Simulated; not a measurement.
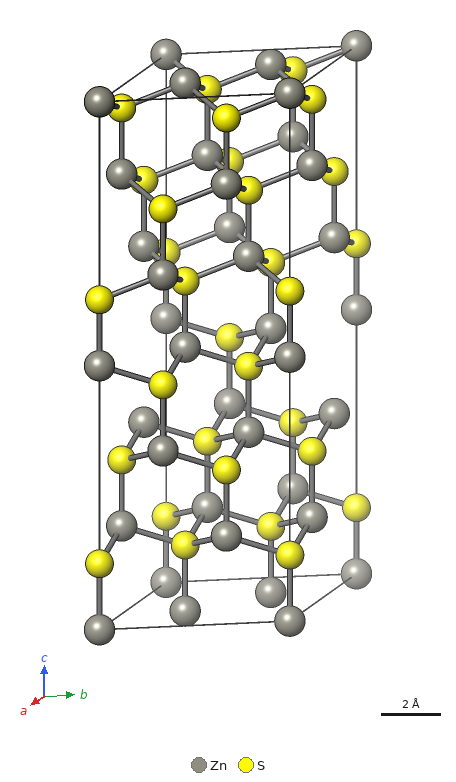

Figure 1. The structure (ball-and-stick view of the cell of the calculation, seen slightly off an axis).

# Zn$_{18}$S$_{17}$: field-gradient calculation (part 1 of 3)

- system: Zn$_{18}$S$_{17}$ (defect cell, 35 atoms in the cell)
- method: DFT, PBE, plane waves, PAW, spin-polarised

The structure derives from an entry of the Crystallography Open Database. Figures and captions count atoms from 1; the log counts them from 0 in places.

### Input
```yaml
crystal:
  lattice:
    - [5.718, 3.3012888392, 0.0]
    - [-5.718, 3.3012888392, 0.0]
    - [0.0, 0.0, 18.68999]
  atoms:
    - { symbol: Zn, position: [0.0, 0.0, 0.0] }
    - { symbol: Zn, position: [0.3333333333, 0.6666666667, 0.0] }
    - { symbol: Zn, position: [0.6666666667, 0.3333333333, 0.0] }
    - { symbol: Zn, position: [0.0, 0.0, 0.5], spin: 0.5 }
    - { symbol: Zn, position: [0.3333333333, 0.6666666667, 0.5], spin: 0.5 }
    - { symbol: Zn, position: [0.6666666667, 0.3333333333, 0.5], spin: 0.5 }
    - { symbol: Zn, position: [0.3333333333, 0.3333333334, 0.16667] }
    - { symbol: Zn, position: [0.6666666667, 0.0, 0.16667] }
    - { symbol: Zn, position: [0.0, 0.6666666667, 0.16667] }
    - { symbol: Zn, position: [0.3333333333, 1.0, 0.66667] }
    - { symbol: Zn, position: [0.6666666667, 0.6666666666, 0.66667] }
    - { symbol: Zn, position: [0.0, 0.3333333333, 0.66667] }
    - { symbol: Zn, position: [0.3333333333, 1.0, 0.33333], spin: 0.5 }
    - { symbol: Zn, position: [0.6666666667, 0.6666666666, 0.33333] }
    - { symbol: Zn, position: [0.0, 0.3333333333, 0.33333] }
    - { symbol: Zn, position: [0.3333333333, 0.3333333334, 0.83333] }
    - { symbol: Zn, position: [0.6666666667, 0.0, 0.83333] }
    - { symbol: Zn, position: [0.0, 0.6666666667, 0.83333] }
    - { symbol: S, position: [0.0, 0.0, 0.125] }
    - { symbol: S, position: [0.3333333333, 0.6666666667, 0.125] }
    - { symbol: S, position: [0.6666666667, 0.3333333333, 0.125] }
    - { symbol: S, position: [0.0, 0.0, 0.625] }
    - { symbol: S, position: [0.3333333333, 0.6666666667, 0.625] }
    - { symbol: S, position: [0.6666666667, 0.3333333333, 0.625] }
    - { symbol: S, position: [0.3333333333, 0.3333333334, 0.29167] }
    - { symbol: S, position: [0.6666666667, 0.0, 0.29167] }
    - { symbol: S, position: [0.0, 0.6666666667, 0.29167] }
    - { symbol: S, position: [0.3333333333, 1.0, 0.79167] }
    - { symbol: S, position: [0.6666666667, 0.6666666666, 0.79167] }
    - { symbol: S, position: [0.0, 0.3333333333, 0.79167] }
    - { symbol: S, position: [0.6666666667, 0.6666666666, 0.45833] }
    - { symbol: S, position: [0.0, 0.3333333333, 0.45833] }
    - { symbol: S, position: [0.3333333333, 0.3333333334, 0.95833] }
    - { symbol: S, position: [0.6666666667, 0.0, 0.95833] }
    - { symbol: S, position: [0.0, 0.6666666667, 0.95833] }
magnetization:
  spin_polarized: true
kpoints:
  mp_grid: { grid: [3, 3, 1] }
scf:
  occupations: { method: fermi_dirac, width: 0.01 }
  mixing: { preconditioner: kerker_dos }
  lower_state_search: "off"
hamiltonian:
  xc: pbe
  pseudopotentials: { kind: paw }
output:
  forces: true
  stress: true
  populations: true
  efg:
    quadrupole_moments_barn: { Zn: 0.122, S: -0.0694 }
    contact_densities: true
```

Run on 4 threads of Intel Xeon @ 2.90GHz (Ice Lake), 64 GiB of memory available, shared host.

Launch command:
```bash
dft run input.yaml --threads 4 --pin off --max-ram 8192MiB --backend cpu --events-out ev --progress --plain --runs-dir out
```

### Output
```
Engine: dft, x86_64-unknown-linux-gnu
Pseudopotentials: kind: paw
Pseudopotential: Zn, paw, valence charge 12, recommended cutoff 420 eV (normal), Zn.paw
Pseudopotential: S, paw, valence charge 6, recommended cutoff 420 eV (normal), S.paw
Functional definition: PBE
  parameter kappa = 0.804
  parameter beta = 0.06672455060314922
  exchange = pbe_x(kappa = kappa, mu = beta*pi^2/3)
  correlation = pbe_c(beta = beta)
Crystal: 35 atoms, lattice volume = 705.613 Å³
Basis set: ecut = 420 eV, 13731 PW (Γ), exchange–correlation on 90×90×250 points (8 copies of the dense FFT grid, shifted against one another)
Bands: 195, of which v1, the nominal top of the filled ones, is band 159 counted from 1 (158 counted from 0)
Symmetry: 6 space group operations
Space group: P31m (ITA 157), of the structure as read, at distance tolerance 8.9e-5 Å
Magnetic group: BNS 157.53 (UNI 1283), of the structure as read, at distance tolerance 8.9e-5 Å
k-points: 3 of 9 (time reversal used)
Non-local potential: Zn, projectors of the file, l = 0: 2, l = 1: 2, l = 2: 3, l = 3: 1
Non-local potential: S, projectors of the file, l = 0: 2, l = 1: 2, l = 2: 2
PAW form: soft (Blöchl's): semilocal exchange-correlation on the pseudo side does not see the compensation charge
PAW one-centre angular grid: Zn, 590 points (default); XC on 64 Gauss nodes
PAW one-centre angular grid: S, 110 points (default); XC on 64 Gauss nodes
Initial density: superposition of atomic densities (chi_scale 0.1, normalization cell, long waves kept (reshape's long-wave potential 0.66 eV rms))
Starting moments: Σ|m| = 2 μB on 4 of 35 sites
Initial wavefunctions: pseudopotential atomic-orbital guess
Functional: x = pbe(κ = 0.804, μ = 0.2195149727645171), c = pbe(β = 0.06672455060314922)
spin=Collinear: DOS-adaptive Kerker preconditioning applied to the charge; magnetization (m = ρ↑ − ρ↓) channel mixes plain (no charge-response kernel on spin).
iter 1 solved again at ethr=2.79e-3 eV; its pass at ethr=3.10e-3 eV (dr2=8.86e0 eV) is discarded
SCF iter   1: F=—  HF=-75104.772448 eV  |F-HF|=—  |Δ(HF+E_count)|=         —  Δρ=2.96e-2 (↑2.07e-2 ↓2.96e-2)  dr2=8.88e0  dr2_m=1.88e0  M=0.000 μB ∫|m|=0.135 μB  β_m=0.30  ethr=2.79e-3  ⟨swp⟩=6.7  Hψ=6803  notcnv=0  defer=6
SCF iter   2: F=—  HF=-75103.404734 eV  |F-HF|=—  |Δ(HF+E_count)|=    1.37e0  Δρ=1.71e-2 (↑1.45e-2 ↓1.71e-2)  dr2=2.97e0  dr2_m=9.40e-1  M=0.000 μB ∫|m|=0.114 μB  β_m=0.30  ethr=2.79e-3  ⟨swp⟩=3.2  Hψ=2550  notcnv=0  defer=181
SCF iter   3: F=—  HF=-75103.135742 eV  |F-HF|=—  |Δ(HF+E_count)|=   2.69e-1  Δρ=1.22e-2 (↑9.81e-3 ↓1.22e-2)  dr2=1.25e0  dr2_m=4.77e-1  M=0.000 μB ∫|m|=0.076 μB  β_m=0.30  ethr=9.35e-4  ⟨swp⟩=2.3  Hψ=1462  notcnv=0  defer=174
SCF iter   4: F=—  HF=-75103.005152 eV  |F-HF|=—  |Δ(HF+E_count)|=   1.31e-1  Δρ=6.79e-3 (↑6.46e-3 ↓6.79e-3)  dr2=1.34e-1  dr2_m=2.40e-1  M=0.000 μB ∫|m|=0.057 μB  β_m=0.30  ethr=3.92e-4  ⟨swp⟩=2.2  Hψ=1431  notcnv=0  defer=171
SCF iter   5: F=—  HF=-75103.021128 eV  |F-HF|=—  |Δ(HF+E_count)|=   1.60e-2  Δρ=4.45e-3 (↑4.45e-3 ↓4.41e-3)  dr2=6.31e-2  dr2_m=1.21e-1  M=0.000 μB ∫|m|=0.040 μB  β_m=0.30  ethr=4.22e-5  ⟨swp⟩=5.0  Hψ=2028  notcnv=0  defer=171
SCF iter   6: F=—  HF=-75103.022407 eV  |F-HF|=—  |Δ(HF+E_count)|=   1.28e-3  Δρ=3.18e-3 (↑3.18e-3 ↓3.02e-3)  dr2=4.04e-3  dr2_m=6.14e-2  M=0.000 μB ∫|m|=0.029 μB  β_m=0.30  ethr=1.98e-5  ⟨swp⟩=3.7  Hψ=1373  notcnv=0  defer=172
SCF iter   7: F=—  HF=-75103.025269 eV  |F-HF|=—  |Δ(HF+E_count)|=   2.86e-3  Δρ=2.26e-3 (↑2.26e-3 ↓2.14e-3)  dr2=7.68e-4  dr2_m=3.11e-2  M=0.000 μB ∫|m|=0.022 μB  β_m=0.30  ethr=1.27e-6  ⟨swp⟩=2.0  Hψ=1326  notcnv=0  defer=172
SCF iter   8: F=—  HF=-75103.026856 eV  |F-HF|=—  |Δ(HF+E_count)|=   1.59e-3  Δρ=1.61e-3 (↑1.61e-3 ↓1.52e-3)  dr2=2.39e-4  dr2_m=1.58e-2  M=0.000 μB ∫|m|=0.016 μB  β_m=0.30  ethr=2.42e-7  ⟨swp⟩=2.0  Hψ=1372  notcnv=0  defer=172
Mixer restart at iter 8: flushing history
spin-set hold released at iteration 8 (site moments contracting): the magnetisation degrees of freedom join the quasi-Newton model from the next iteration; the mixer history was flushed
SCF iter   9: F=—  HF=-75103.027662 eV  |F-HF|=—  |Δ(HF+E_count)|=   8.06e-4  Δρ=1.14e-3 (↑1.14e-3 ↓1.09e-3)  dr2=1.10e-4  dr2_m=7.98e-3  M=0.000 μB ∫|m|=0.012 μB  β_m=0.65  ethr=7.51e-8  ⟨swp⟩=2.0  Hψ=1473  notcnv=0  defer=172
SCF iter  10: F=—  HF=-75103.028738 eV  |F-HF|=—  |Δ(HF+E_count)|=   1.08e-3  Δρ=7.36e-5 (↑7.36e-5 ↓7.21e-5)  dr2=9.04e-4  dr2_m=4.71e-7  M=0.000 μB ∫|m|=0.001 μB  β_m=0.46  ethr=3.46e-8  ⟨swp⟩=2.3  Hψ=1984  notcnv=0  defer=172
SCF iter  11: F=—  HF=-75103.028552 eV  |F-HF|=—  |Δ(HF+E_count)|=   1.86e-4  Δρ=1.19e-5 (↑1.16e-5 ↓1.19e-5)  dr2=2.43e-5  dr2_m=4.36e-7  M=0.000 μB ∫|m|=0.001 μB  β_m=0.45  ethr=3.46e-8  ⟨swp⟩=2.0  Hψ=1954  notcnv=0  defer=172
SCF iter  12: F=—  HF=-75103.028196 eV  |F-HF|=—  |Δ(HF+E_count)|=   3.56e-4  Δρ=1.03e-5 (↑1.03e-5 ↓9.18e-6)  dr2=2.66e-5  dr2_m=1.81e-7  M=0.000 μB ∫|m|=0.001 μB  β_m=0.35  ethr=7.63e-9  ⟨swp⟩=2.3  Hψ=1749  notcnv=0  defer=172
SCF iter  13: F=—  HF=-75103.028192 eV  |F-HF|=—  |Δ(HF+E_count)|=   4.05e-6  Δρ=5.18e-6 (↑5.18e-6 ↓4.56e-6)  dr2=6.55e-7  dr2_m=1.28e-7  M=0.000 μB ∫|m|=0.001 μB  β_m=0.55  ethr=7.63e-9  ⟨swp⟩=2.0  Hψ=1238  notcnv=0  defer=172
SCF iter  14: F=—  HF=-75103.028193 eV  |F-HF|=—  |Δ(HF+E_count)|=   1.19e-6  Δρ=4.25e-6 (↑3.91e-6 ↓4.25e-6)  dr2=6.32e-6  dr2_m=1.90e-8  M=0.000 μB ∫|m|=0.000 μB  β_m=0.55  ethr=2.06e-10  ⟨swp⟩=2.0  Hψ=1941  notcnv=0  defer=172
SCF iter  15: F=—  HF=-75103.028192 eV  |F-HF|=—  |Δ(HF+E_count)|=   9.57e-7  Δρ=1.36e-6 (↑1.36e-6 ↓1.17e-6)  dr2=1.97e-7  dr2_m=3.54e-9  M=0.000 μB ∫|m|=0.000 μB  β_m=0.56  ethr=2.06e-10  ⟨swp⟩=2.0  Hψ=1832  notcnv=0  defer=172
iter 16 did not close the SCF: its close was put off for a magnetic moment that had not settled (scf_convergence_deferred on its scf_iter line)
SCF iter  16: F=-75103.028192 eV  HF=-75103.028192 eV  |F-HF|=8.63e-9  |Δ(HF+E_count)|=   2.88e-8  Δρ=4.93e-7 (↑4.86e-7 ↓4.93e-7)  dr2=1.00e-8  dr2_m=8.20e-10  M=0.000 μB ∫|m|=0.000 μB  β_m=0.52  ethr=3.14e-11  ⟨swp⟩=14.8  Hψ=5990  notcnv=0
SCF iter  17: F=-75103.028192 eV  HF=-75103.028192 eV  |F-HF|=1.27e-9  |Δ(HF+E_count)|=  3.64e-10  Δρ=2.44e-7 (↑2.14e-7 ↓2.44e-7)  dr2=1.81e-9  dr2_m=2.25e-10  M=0.000 μB ∫|m|=0.000 μB  ethr=3.15e-12  ⟨swp⟩=1.0  Hψ=3053  notcnv=0
WARN: the starting moments were not kept: the SCF closed with an absolute magnetisation of 4.5e-5 μB, where they sum to 2 μB in size (4 sites). That is at most 0.1 of that sum. Measured as dr2_m measures the in/out step, that magnetisation stands 4.2e-11 eV from none, at or under the dr2_threshold of 1.0e-7 eV: it is no larger than a step whose dr2_m would equal this threshold. The system may hold no moment; this SCF shows only that its start led to no more than that. To try another start: raise the starting moments (crystal.atoms[].spin, magnetization.per_species, magnetization.initial_magnetization, or on a non-collinear deck that types none of these the spinor_matrix: blocks that start its atoms; where the total moment is fixed, keep their sum and leave initial_magnetization as it is; typed ones take the place of any that the run laid by itself, positive ones on a crystal's lanthanoids without a Hubbard term where scf.initial_density.shell_occupations: [] is typed) or, if the notice of its spin-set hold's release reads "site moments contracting" or "site moments show no strong build", lengthen the hold (scf.mixing.spin_hold: { on: { confirm: 4 } }). Each may lead to a state that holds a moment. A second SCF, from the converged charge density, with the starting moments and any scf.initial_density.shell_occupations laid on it anew, would have followed, and was not run: the deck does not ask for one (magnetization.retry_lost_moments is false, the default). To let it run, set magnetization.retry_lost_moments: true and run the deck again, where that key's refused combinations let it; where memory then withholds it, that run's warning says so.
SCF 1 converged in 17 iterations: F = -75103.028192 eV  dr2 = 1.81e-9
  greatest PAW one-centre occupation: 0.984 electrons in one spin orbital (limit 2), on the Zn atom at site 3 (counted from 0), in its partial waves of l = 2
```

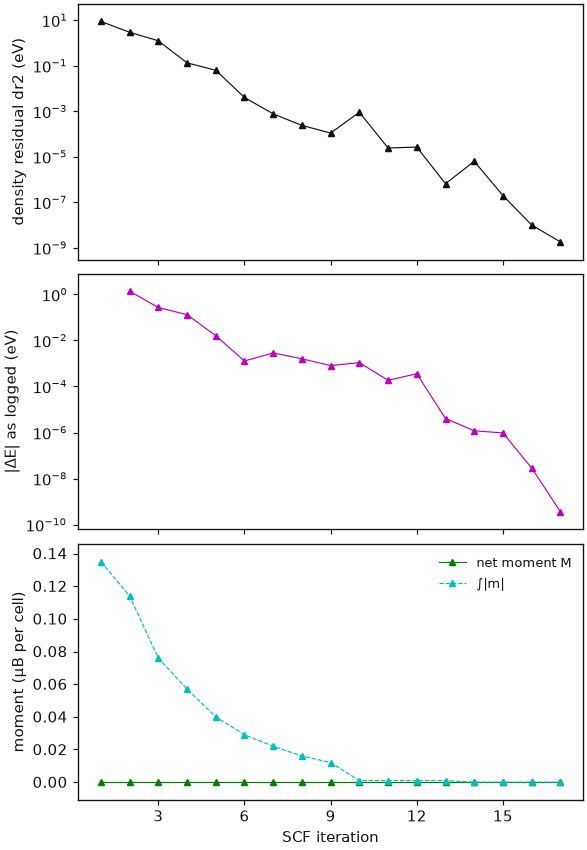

Figure 2. Convergence of the self-consistent field: density residual dr2, size of the energy change and magnetic moment against the SCF iteration. The residual falls unevenly and jumps up by a factor of two or more 2 times on the way down. The net moment stays at 0.0 μB per cell, and ∫|m| falls to zero.

```
SCF converged after 17 iterations
Magnetization: 0.0000 μB (159.0000 up, 159.0000 down)
Absolute magnetization: 0.0000 μB (∫|ρ↑−ρ↓|, with the PAW one-centre terms)
Spin contamination: 0.0000 ħ² per cell (⟨S²⟩ above its minimum at these occupations)
Per-site moments (μB) at R_I (Å): [(-1.6760081844171877e-8, 0.9630200371513147), (-1.676008169957914e-8, 0.9630200371513147), (-1.6760081837321187e-8, 0.9630200371513145), (6.528631570062129e-7, 0.9630200372155029), (6.528631570596321e-7, 0.9630200372155031), (6.528631570624399e-7, 0.9630200372155028), (4.301696580300626e-9, 0.9630200371513147), (4.30169658124846e-9, 0.9630200371513145), (4.301696801186178e-9, 0.9630200371513142), (5.7512139982821746e-8, 0.9630200371513147), (6.587471162111528e-8, 0.9630200372155031), (6.587471146299474e-8, 0.9630200372155029), (2.7258954182025353e-7, 0.9629943210139355), (1.9880300977198037e-7, 0.9629943208855546), (1.9880300955419546e-7, 0.9629943208855546), (-2.141621591085992e-8, 0.9629943208855545), (-2.141621581619173e-8, 0.9629943208855545), (-2.1416215748129695e-8, 0.9629943208855546), (9.548823099532187e-8, 0.9630200371513145), (9.548823083964858e-8, 0.9630200371513147), (9.548823103828173e-8, 0.9630200371513142), (-7.790602241464439e-7, 0.9630200371513147), (-7.790602241202685e-7, 0.9630200371513147), (-7.790602242332744e-7, 0.9630200371513148), (-1.0696199613803982e-6, 0.9629943208855546), (-1.0696199612422798e-6, 0.9629943208855546), (-1.0696199612441962e-6, 0.9629943208855548), (3.9311598392474303e-8, 0.9629943210139355), (2.020175052767455e-8, 0.9629943208855545), (2.020175047678709e-8, 0.9629943208855545), (-3.058949033025603e-6, 0.9630200372155029), (-3.0589490331893817e-6, 0.9630200372155028), (9.154287678133198e-8, 0.9630200371513147), (9.154287680876867e-8, 0.9630200371513147), (9.154287667273286e-8, 0.9630200371513145)]
Free energy (F): -75103.028192 eV
Harris-Foulkes:  -75103.028192 eV  (|F-HF|=1.27e-9)
Internal energy: -75103.028192 eV  (E = F + TS)
E sigma→0 (E₀):  -75103.028192 eV
Fermi energy:    7.450622 eV
--- Per-component energies (eV) ---
  E_band       = 20.984752
  E_kinetic    = 4180.739152
  E_local      = -37066.143123  (includes V_loc(G=0)·N_el)
  E_nonlocal   = 11540.770907
  E_hartree    = 15511.871788
  E_xc         = -4119.454605
  E_vxc        = -2420.831222  (∫ρ·V_xc dr)
  E_paw        = -43113.119119  (= ΣΔE_a)
  E_vpaw       = -7237.288851  (= ΣTr[D̂ρ^β])
  E_aug_tail   = -0.006679  (compensation charges beyond the density's cutoff)
  E_ewald      = -22037.686514
  E_smearing   = -0.000000  (= −TS)
  E_closure    = -0.000000  (closes the sum)
  Σ components = -75103.028192   (vs F -75103.028192, Δ=0.00e0)
--- Forces (eV/Å), atoms counted from 1 ---
  atom   1  Zn     0.00139071     0.00080293    -0.00310659
  atom   2  Zn    -0.00139071     0.00080293    -0.00310659
  atom   3  Zn     0.00000000    -0.00160586    -0.00310659
  atom   4  Zn     0.55474780     0.32028379    -0.20895044
  atom   5  Zn    -0.55474780     0.32028379    -0.20895044
  atom   6  Zn    -0.00000000    -0.64056758    -0.20895044
  atom   7  Zn     0.00354406    -0.00204616     0.00266907
  atom   8  Zn    -0.00354406    -0.00204616     0.00266907
  atom   9  Zn    -0.00000000     0.00409232     0.00266907
  atom  10  Zn     0.00000000    -0.00000000    -0.01177293
  atom  11  Zn     0.00000000    -0.00000000     0.01169394
  atom  12  Zn     0.00000000    -0.00000000     0.01169394
  atom  13  Zn     0.00000000     0.00000000     0.66158834
  atom  14  Zn     0.00000000     0.00000000     0.02122630
  atom  15  Zn     0.00000000     0.00000000     0.02122630
  atom  16  Zn     0.00067025    -0.00038697     0.00598279
  atom  17  Zn    -0.00067025    -0.00038697     0.00598279
  atom  18  Zn     0.00000000     0.00077394     0.00598279
  atom  19  S      0.00447700     0.00258480     0.02485300
  atom  20  S     -0.00447700     0.00258480     0.02485300
  atom  21  S     -0.00000000    -0.00516959     0.02485300
  atom  22  S      0.06290247     0.03631676    -0.02496027
  atom  23  S     -0.06290247     0.03631676    -0.02496027
  atom  24  S      0.00000000    -0.07263351    -0.02496027
  atom  25  S      0.01744638    -0.01007267     0.07120873
  atom  26  S     -0.01744638    -0.01007267     0.07120873
  atom  27  S      0.00000000     0.02014535     0.07120873
  atom  28  S      0.00000000    -0.00000000    -0.00630261
  atom  29  S      0.00000000     0.00000000    -0.00805729
  atom  30  S      0.00000000     0.00000000    -0.00805729
  atom  31  S     -0.00000000     0.00000000    -0.10067977
  atom  32  S      0.00000000    -0.00000000    -0.10067977
  atom  33  S     -0.00013179     0.00007609    -0.03165687
  atom  34  S      0.00013179     0.00007609    -0.03165687
  atom  35  S     -0.00000000    -0.00015217    -0.03165687
  max |Σ_I F_I| component: 2.60e-6 eV/Å
--- Stress (GPa, compression-positive) ---
        1.434608       0.000000       0.000000
        0.000000       1.434608      -0.000000
        0.000000      -0.000000       1.444663
  P = ⅓ Tr σ = 1.4380 GPa (14.380 kbar)
```

Run time: the run behind this (35 atoms in its input) needed 39 s on 4 threads of Intel Xeon Platinum 8375C (Ice Lake). The machine was shared with other jobs. The program was a development build.
